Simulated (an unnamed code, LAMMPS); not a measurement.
# Glassy 55SiO2-45BaO (mol %) (107 atoms): from LDA to hybrid functionals

What does exact exchange change in glassy 55SiO2-45BaO (mol %) (107 atoms)?

Main program and level: unnamed code; Kohn-Sham DFT, PBE, PAW (set soft_2), plane waves.

## (1) Set-up

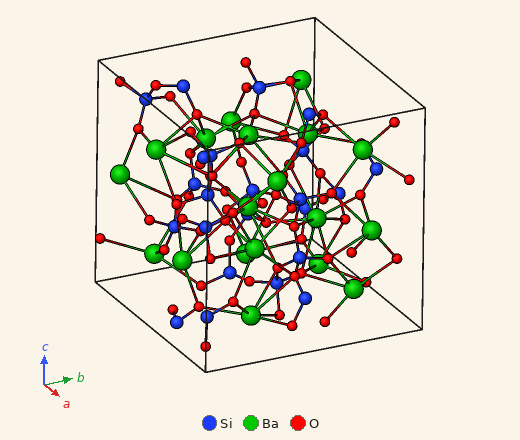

The starting structure, seen slightly off an axis (silicon blue, barium green, oxygen red). Some periodic images of atoms are drawn too.

The cell holds 107 atoms: 23 Si, 19 Ba and 65 O. Its edges and angles: a = 12.124 Å, b = 12.124 Å, c = 12.124 Å, α = 90.0°, β = 90.0°, γ = 90.0°. 107 atoms (23 Si, 19 Ba, 65 O) placed at random at 3.99 g/cm³, melted at 4000 K for 10 ps at fixed volume with the Morse and Coulomb pair potential with partial charges (Pedone, Malavasi, Menziani, Cormack and Segre, J. Phys. Chem. B 110, 11780 (2006)). Quenched from 4000 K to 300 K at 100 K/ps and fixed volume, held 10 ps at zero pressure, then minimised at fixed cell.

What the set-up can't give: The quench rate of 100 K/ps is many orders above laboratory rates, so the cell is likely richer in defects and strain than a real sample. The network of bonds at the start is that of the classical potential that made the cell, and needn't be the one that DFT or experiment would give. The Brillouin zone is sampled at Γ only, in a cell whose shortest periodic width is 12 Å. Spin–orbit coupling is left out, which matters for the levels of the heavy elements.

## (2) Making the structure

A classical potential makes the cell.

This step: classical MD, Morse and Coulomb pair potential with partial charges (Pedone, Malavasi, Menziani, Cormack and Segre, J. Phys. Chem. B 110, 11780 (2006)) (LAMMPS 22 Jul 2025 - Update 4).

Input file in.lmp:

```
# melt-quench of Si23Ba19O65
units metal
atom_style charge
boundary p p p
region box block 0 12.1382 0 12.1382 0 12.1382
create_box 3 box
mass 1 28.0850   # Si
mass 2 137.3270   # Ba
mass 3 15.9990   # O
create_atoms 1 random 23 378363 NULL overlap 1.5 maxtry 2000
create_atoms 2 random 19 378370 NULL overlap 1.5 maxtry 2000
create_atoms 3 random 65 378377 NULL overlap 1.5 maxtry 2000
pair_style hybrid/overlay pedone 5.5 coul/long 8.0
pair_coeff * * coul/long
pair_coeff 1 3 pedone 0.340554 2.006700 2.100000 1   # Si-O
pair_coeff 2 3 pedone 0.065011 1.547596 3.393410 5   # Ba-O
pair_coeff 3 3 pedone 0.042395 1.379316 3.618701 22   # O-O
set type 1 charge 2.4
set type 2 charge 1.2
set type 3 charge -1.2
kspace_style pppm 1.0e-4
neigh_modify delay 0 every 1 check yes
thermo_style custom step time temp pe press density
thermo_modify norm yes
timestep 0.002
thermo 100
min_style cg
minimize 1e-4 1e-4 200 2000
reset_timestep 0
velocity all create 4000 378364 mom yes dist gaussian
fix lim all nve/limit 0.05
fix lan all langevin 4000 4000 0.2 378365 zero yes
thermo 500
run 1000 post no
# [... 10 lines left out ...]
thermo 1666
fix md all npt temp 300 300 0.2 iso 0 0 2
run 5000 post no
unfix md
thermo 100
min_style cg
minimize 0 1e-3 2000 20000
write_dump all custom glass.dump id type xs ys zs modify sort id
```

The run is started by

```console
$ lmp -in in.lmp -log none -nocite
```

Numbers of over 12 decimals in the logs are rounded to 6 here.

The log of the run:

```text
LAMMPS (22 Jul 2025 - Update 4)
Created orthogonal box = (0 0 0) to (12.1382 12.1382 12.1382)
Created 23 atoms
Created 19 atoms
Created 65 atoms
PPPM initialization ...
  G vector (1/distance) = 0.3723612
  grid = 12 12 12
  estimated relative force accuracy = 8.0962225e-05
   Step          Time           Temp          PotEng         Press         Density
         0   0              0              2.6702059      825093.66      3.9880425
       100   0.2            0             -13.607064      16273.31       3.9880425
       119   0.238          0             -13.652743      12728.959      3.9880425
Minimization stats:
  Stopping criterion = energy tolerance
  Energy initial, next-to-last, final =
      2.67020592058997  -13.6517932817265  -13.6527429871183
  Force two-norm initial, final = 367.32091 2.088833
  Iterations, force evaluations = 119 147
   Step          Time           Temp          PotEng         Press         Density
         0   0              4000          -13.652743      45462.028      3.9880425
       500   1              2192.4608     -13.390487      36411.957      3.9880425
      1000   2              1832.8872     -13.397985      55003.419      3.9880425
[... 2 lines left out ...]
      1666   3.332          4004.2027     -13.132263      62705.254      3.9880425
      2499   4.998          3585.0846     -13.152946      70316.178      3.9880425
      3332   6.664          4067.5129     -13.115951      50366.12       3.9880425
      4165   8.33           4153.0042     -13.172075      52822.771      3.9880425
      4998   9.996          3994.404      -13.10275       88889.384      3.9880425
[... 2 lines left out ...]
   Step          Time           Temp          PotEng         Press         Density
[... 12 lines left out ...]
   Step          Time           Temp          PotEng         Press         Density
[... 3 lines left out ...]
     28322   56.644         301.98711     -13.771164     -4233.49        4.0175415
     29500   59             348.06403     -13.770727     -3246.9967      4.0016138
   Step          Time           Temp          PotEng         Press         Density
     29500   59             348.06403     -13.770727     -3247.0301      4.0016138
     29518   59.036         348.06403     -13.809713     -1588.9489      4.0016138
Minimization stats:
  Stopping criterion = linesearch alpha is zero
  Energy initial, next-to-last, final =
     -13.7707274404279  -13.8097129088042  -13.8097129088042
  Force two-norm initial, final = 12.701239 0.6896896
  Iterations, force evaluations = 18 69
```

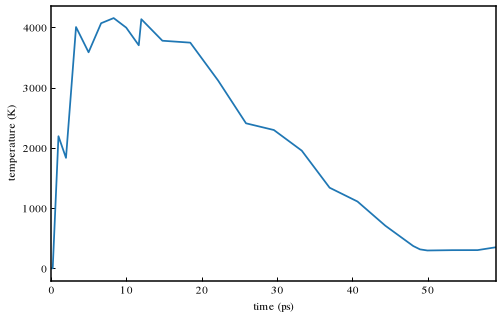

Temperature against time.

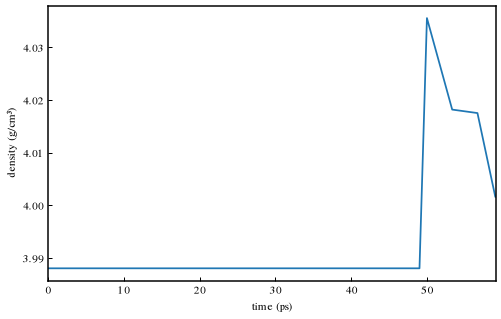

Density against time.

## (3) Plane-wave single point

The first run fixes the reference, at a cutoff of 420 eV.

Input file input.yaml:

```yaml
crystal:
  lattice:
    - [12.12446, 0.0, 0.0]
    - [0.0, 12.12446, 0.0]
    - [0.0, 0.0, 12.12446]
  atoms:
    - { symbol: Si, position: [0.6303, 0.96925, 0.57977] }
    - { symbol: Si, position: [0.73601, 0.56485, 0.30095] }
    - { symbol: Si, position: [0.268, 0.6091, 0.86902] }
    - { symbol: Si, position: [0.33079, 0.22458, 0.97548] }
    - { symbol: Si, position: [0.30468, 0.20609, 0.33406] }
    - { symbol: Si, position: [0.13502, 0.38366, 0.42254] }
    - { symbol: Si, position: [0.70764, 0.16244, 0.82845] }
    - { symbol: Si, position: [0.58645, 0.21308, 0.59149] }
    - { symbol: Si, position: [0.09956, 0.91777, 0.19597] }
    - { symbol: Si, position: [0.73392, 0.60068, 0.94037] }
    - { symbol: Si, position: [0.27665, 0.55909, 0.31214] }
    - { symbol: Si, position: [0.55082, 0.09567, 0.02388] }
    - { symbol: Si, position: [0.06507, 0.68982, 0.30626] }
    - { symbol: Si, position: [0.12547, 0.15797, 0.84558] }
    - { symbol: Si, position: [0.55647, 0.55259, 0.11651] }
    - { symbol: Si, position: [0.73756, 0.5634, 0.56618] }
    - { symbol: Si, position: [0.96903, 0.47322, 0.2298] }
    - { symbol: Si, position: [0.90355, 0.02818, 0.92543] }
    - { symbol: Si, position: [0.31834, 0.95758, 0.34382] }
    - { symbol: Si, position: [0.88951, 0.04808, 0.60167] }
    - { symbol: Si, position: [0.31393, 0.46094, 0.08094] }
    - { symbol: Si, position: [0.29773, 0.79821, 0.56069] }
    - { symbol: Si, position: [0.87999, 0.06567, 0.1888] }
    - { symbol: Ba, position: [0.03058, 0.68018, 0.0087] }
    - { symbol: Ba, position: [0.49934, 0.44387, 0.4584] }
    - { symbol: Ba, position: [0.7897, 0.82257, 0.75991] }
    - { symbol: Ba, position: [0.59172, 0.09639, 0.31938] }
    - { symbol: Ba, position: [0.37514, 0.83896, 0.07246] }
    - { symbol: Ba, position: [0.91206, 0.36604, 0.75599] }
    - { symbol: Ba, position: [0.87009, 0.28711, 0.45042] }
    - { symbol: Ba, position: [0.08132, 0.22961, 0.11606] }
    - { symbol: Ba, position: [0.13602, 0.87039, 0.7992] }
    - { symbol: Ba, position: [0.50209, 0.71508, 0.73585] }
    - { symbol: Ba, position: [0.02641, 0.6051, 0.61856] }
    - { symbol: Ba, position: [0.26837, 0.36399, 0.68663] }
    - { symbol: Ba, position: [0.71106, 0.82974, 0.0983] }
    - { symbol: Ba, position: [0.41718, 0.05844, 0.75609] }
    - { symbol: Ba, position: [0.14551, 0.03288, 0.53823] }
    - { symbol: Ba, position: [0.84573, 0.84016, 0.4154] }
    - { symbol: Ba, position: [0.5569, 0.41252, 0.81032] }
    - { symbol: Ba, position: [0.52709, 0.74805, 0.35841] }
    - { symbol: Ba, position: [0.75823, 0.33184, 0.09361] }
    - { symbol: O, position: [0.20072, 0.26945, 0.40096] }
    - { symbol: O, position: [0.26275, 0.18185, 0.21676] }
    - { symbol: O, position: [0.64001, 0.52472, 0.01006] }
    - { symbol: O, position: [0.18144, 0.09622, 0.74645] }
    - { symbol: O, position: [0.30868, 0.875, 0.44706] }
    - { symbol: O, position: [0.75144, 0.2713, 0.88156] }
    - { symbol: O, position: [0.79322, 0.53581, 0.84761] }
    - { symbol: O, position: [0.08616, 0.38618, 0.54055] }
    - { symbol: O, position: [0.10276, 0.28216, 0.82537] }
    - { symbol: O, position: [0.87758, 0.18736, 0.23203] }
    - { symbol: O, position: [0.14016, 0.8795, 0.07947] }
    - { symbol: O, position: [0.19786, 0.66712, 0.30738] }
    - { symbol: O, position: [0.40017, 0.58069, 0.31929] }
    - { symbol: O, position: [0.79446, 0.98511, 0.23912] }
    - { symbol: O, position: [0.9557, 0.95402, 0.66644] }
    - { symbol: O, position: [0.14601, 0.61246, 0.81866] }
    - { symbol: O, position: [0.04161, 0.80934, 0.25443] }
    - { symbol: O, position: [0.70209, 0.55462, 0.42977] }
    - { symbol: O, position: [0.35577, 0.54273, 0.79941] }
    - { symbol: O, position: [0.60074, 0.12208, 0.89913] }
    - { symbol: O, position: [0.74908, 0.68976, 0.27761] }
    - { symbol: O, position: [0.37606, 0.69694, 0.54812] }
    - { symbol: O, position: [0.01639, 0.09379, 0.8933] }
    - { symbol: O, position: [0.5311, 0.67822, 0.12433] }
    - { symbol: O, position: [0.00159, 0.668, 0.41277] }
    - { symbol: O, position: [0.66449, 0.70015, 0.89112] }
    - { symbol: O, position: [0.97026, 0.41362, 0.11793] }
    - { symbol: O, position: [0.62377, 0.89966, 0.47326] }
    - { symbol: O, position: [0.93481, 0.04862, 0.47649] }
    - { symbol: O, position: [0.31834, 0.08289, 0.39341] }
    - { symbol: O, position: [0.59565, 0.9156, 0.69094] }
    - { symbol: O, position: [0.92124, 0.89953, 0.923] }
    - { symbol: O, position: [0.00926, 0.01495, 0.19718] }
    - { symbol: O, position: [0.17111, 0.77593, 0.58167] }
    - { symbol: O, position: [0.37912, 0.26449, 0.85943] }
    - { symbol: O, position: [0.41296, 0.27114, 0.34623] }
    [... 23 atom lines left out ...]
    - { symbol: O, position: [0.02312, 0.59397, 0.22064] }
    - { symbol: O, position: [0.4785, 0.27975, 0.619] }
    - { symbol: O, position: [0.20394, 0.94447, 0.27466] }
    - { symbol: O, position: [0.62662, 0.53853, 0.63116] }
    - { symbol: O, position: [0.65568, 0.19598, 0.7084] }
    - { symbol: O, position: [0.42406, 0.14258, 0.0205] }
kpoints:
  mp_grid: { grid: [1, 1, 1] }
hamiltonian:
  xc: pbe
scf:
  occupations: { method: fermi_dirac, width: 0.025 }
output:
  forces: true
  stress: true
  populations: true
  dos:
    method: { smearing: { sigma: 0.08 } }
    de: 0.1
    projected: { site_lists: { Ba: [Ba], O: [O], Si: [Si] } }
  eigenvalues: true
  write_density: true
  write_potential: true
  volumetric_format: npy
```

The run is started by

```console
$ dft run input.yaml --threads 4 --pin off --max-ram 8192MiB --backend cpu --events-out ev --progress --plain --runs-dir out
```

The log of the run:

```text
Engine: dft, aarch64-unknown-linux-gnu
Pseudopotentials: kind: paw
Pseudopotential: Si, paw, valence charge 4, recommended cutoff 420 eV (normal), Si.paw
Pseudopotential: Ba, paw, valence charge 10, recommended cutoff 420 eV (normal), Ba.paw
Pseudopotential: O, paw, valence charge 6, recommended cutoff 420 eV (normal), O.paw
[... 5 lines on functional and potentials left out ...]
Crystal: 107 atoms, lattice volume = 1782.326 Å³
Basis set: ecut = 420 eV, 34889 PW (Γ), exchange–correlation on 180×180×180 points (8 copies of the dense FFT grid, shifted against one another)
Bands: 443, of which v1, the nominal top of the filled ones, is band 336 counted from 1 (335 counted from 0)
Symmetry: 1 space group operations
Space group: P1 (ITA 1), of the structure as read, at distance tolerance 1.2e-4 Å
k-points: 1
[... 7 lines on functional and potentials left out ...]
Initial density: superposition of atomic densities (neutral atoms: chi_scale 0, normalization atom), corrected by the library's trained network
Initial wavefunctions: pseudopotential atomic-orbital guess
Functional: x = pbe(κ = 0.804, μ = 0.219515), c = pbe(β = 0.066725)
SCF iter   1: F=—  HF=-164687.503383 eV  |F-HF|=—  |Δ(HF+E_count)|=         —  Δρ=1.82e-3  dr2=7.69e-2  ethr=1.77e-3  ⟨swp⟩=7.0  Hψ=2217  notcnv=0  defer=63
preconditioner: auto → Resta (q_TF=auto, 2.319 Å⁻¹)  ε∞=3.6  [insulator: Δε(μ)=2.754 eV  Ē_g=13.859 eV  σ=0.025 eV  W_gap=1.00  n_scr=388 (ndim 8)  ℏωp=22.1 eV  f_vac=0.092  D(μ)=0.00/eV (n_scr^D=0)  ε∞_Penn≈3.6]
SCF iter   2: F=—  HF=-164687.510984 eV  |F-HF|=—  |Δ(HF+E_count)|=   7.60e-3  Δρ=9.78e-4  dr2=1.88e-2  ethr=1.14e-5  ⟨swp⟩=2.0  Hψ=849  notcnv=0  defer=103
SCF iter   3: F=—  HF=-164687.517073 eV  |F-HF|=—  |Δ(HF+E_count)|=   6.09e-3  Δρ=4.47e-4  dr2=5.35e-3  ethr=2.79e-6  ⟨swp⟩=2.0  Hψ=632  notcnv=0  defer=103
SCF iter   4: F=—  HF=-164687.518093 eV  |F-HF|=—  |Δ(HF+E_count)|=   1.02e-3  Δρ=1.35e-4  dr2=4.29e-4  ethr=7.96e-7  ⟨swp⟩=2.0  Hψ=609  notcnv=0  defer=103
SCF iter   5: F=—  HF=-164687.518344 eV  |F-HF|=—  |Δ(HF+E_count)|=   2.50e-4  Δρ=1.21e-4  dr2=2.09e-4  ethr=6.39e-8  ⟨swp⟩=2.0  Hψ=658  notcnv=0  defer=103
SCF iter   6: F=—  HF=-164687.518329 eV  |F-HF|=—  |Δ(HF+E_count)|=   1.50e-5  Δρ=2.38e-5  dr2=1.09e-5  ethr=3.12e-8  ⟨swp⟩=2.0  Hψ=651  notcnv=0  defer=103
SCF iter   7: F=—  HF=-164687.521721 eV  |F-HF|=—  |Δ(HF+E_count)|=   3.39e-3  Δρ=1.07e-5  dr2=2.02e-6  ethr=1.62e-9  ⟨swp⟩=2.0  Hψ=760  notcnv=0  defer=103
SCF iter   8: F=—  HF=-164687.521723 eV  |F-HF|=—  |Δ(HF+E_count)|=   1.55e-6  Δρ=7.78e-6  dr2=9.18e-7  ethr=3.00e-10  ⟨swp⟩=2.0  Hψ=657  notcnv=0  defer=103
SCF iter   9: F=-164687.521723 eV  HF=-164687.521723 eV  |F-HF|=3.40e-8  |Δ(HF+E_count)|=   9.97e-8  Δρ=1.62e-6  dr2=4.95e-8  ethr=1.49e-11  ⟨swp⟩=18.0  Hψ=4236  notcnv=0
SCF 1 converged in 9 iterations: F = -164687.521723 eV  dr2 = 4.95e-8
  greatest PAW one-centre occupation: 0.955 electrons in one spin orbital (limit 2), on the Ba atom at site 25 (counted from 0), in its partial waves of l = 0
SCF converged after 9 iterations
Free energy (F): -164687.521723 eV
Harris-Foulkes:  -164687.521723 eV  (|F-HF|=3.40e-8)
Internal energy: -164687.521723 eV  (E = F + TS)
E sigma→0 (E₀):  -164687.521723 eV
Fermi energy:    7.280469 eV
--- Per-component energies (eV) ---
  E_band       = -2082.482001
  E_kinetic    = 15842.025347
  E_local      = -37782.839803  (includes V_loc(G=0)·N_el)
  E_nonlocal   = 4774.599687
  E_hartree    = 14041.934224
  E_xc         = -9348.655487
  E_vxc        = -9888.139966  (∫ρ·V_xc dr)
  E_paw        = -121406.631449  (= ΣΔE_a)
  E_vpaw       = -3112.154669  (= ΣTr[D̂ρ^β])
  E_aug_tail   = 0.164758  (compensation charges beyond the density's cutoff)
  E_ewald      = -30808.118999
  E_smearing   = -0.000000  (= −TS)
  E_closure    = 0.000000  (closes the sum)
  Σ components = -164687.521723   (vs F -164687.521723, Δ=0.00e0)
--- Forces (eV/Å), atoms counted from 1 ---
  atom   1  Si     1.36200922     1.50307393     0.47038210
  atom   2  Si     0.07314819     0.09711887    -0.22607287
  atom   3  Si     0.13675806    -0.34165905     0.57130715
  atom   4  Si     0.59859371     0.43512038    -1.44057912
  atom   5  Si    -0.92168175     0.06566679    -0.29741769
  atom   6  Si     1.06671119     0.25886691    -2.05164371
  atom   7  Si    -0.43625703    -0.73313942     0.31853061
  atom   8  Si     0.65271191    -1.34176532     0.93633524
  atom   9  Si     0.44852970    -0.46102981     0.24125270
  atom  10  Si    -0.35308337     0.53492965     0.62433482
  atom  11  Si    -2.07164166    -0.62574846    -1.08310101
  atom  12  Si     0.21484224     1.36473966    -0.96542661
  atom  13  Si     1.58378939    -0.82530033    -0.35981473
  atom  14  Si    -0.01006119    -0.16354263     0.61299556
[...]
atom 106  O      0.24806027     0.14752768     0.31700553
  atom 107  O     -0.63573409    -0.85450845     0.69540186
  max |Σ_I F_I| component: 5.54e-5 eV/Å
--- Stress (GPa, compression-positive) ---
        2.973537       1.223941      -0.728740
        1.223941       4.227754       0.054228
       -0.728741       0.054227       4.869479
  P = ⅓ Tr σ = 4.0236 GPa (40.236 kbar)
--- Band table (eV) ---
  k-point 0: bands = ["-21.1031", "-20.9358", "-20.8544", "-20.8339", [... 427 levels ...], "13.2211", "13.2402", "13.2788", "13.2938", "13.3186", "13.3476", "13.4275", "13.4361", "13.4424", "13.5054", "13.5144", "13.5853"]
--- Löwdin populations: 107 sites ---
  site symbol       q [e]
     0     Si      2.4056
     1     Si      2.3442
     2     Si      2.4359
[...]
106      O      6.8122
  spilling = 0.014940 (of n_electrons = 672.000000)
```

Elapsed: 32 s, on 4 threads of Arm Neoverse V2, shared host; peak memory 2.5 GiB; 2.1 min of CPU time.

Read from the output:

* free energy: -164687.5217 eV
* free energy per atom: -1539.1357 eV/atom
* SCF cycles: 9
* pressure: 4.024 GPa
* r.m.s. force component: 1.158 eV/Å
* longest force: 3.536 eV/Å
* Fermi energy: 7.28 eV
* gap (highest filled to lowest empty level): 2.643 eV
* spilling of the projection: 0.01494

The r.m.s. force component of 1.2 eV/Å and the pressure of 4.0 GPa set the scale for the differences below.

[end of part 1 of 3]

[Logs are printed without paths, hosts, clocks, repeated set-up lines and the standing remarks that a program may print on its own settings, such as how far it seeks lower states.]

[Hosts, paths, dates, database ids (printed as entryN), source tags and the programs' standing remarks are cut or masked in the printed files.]
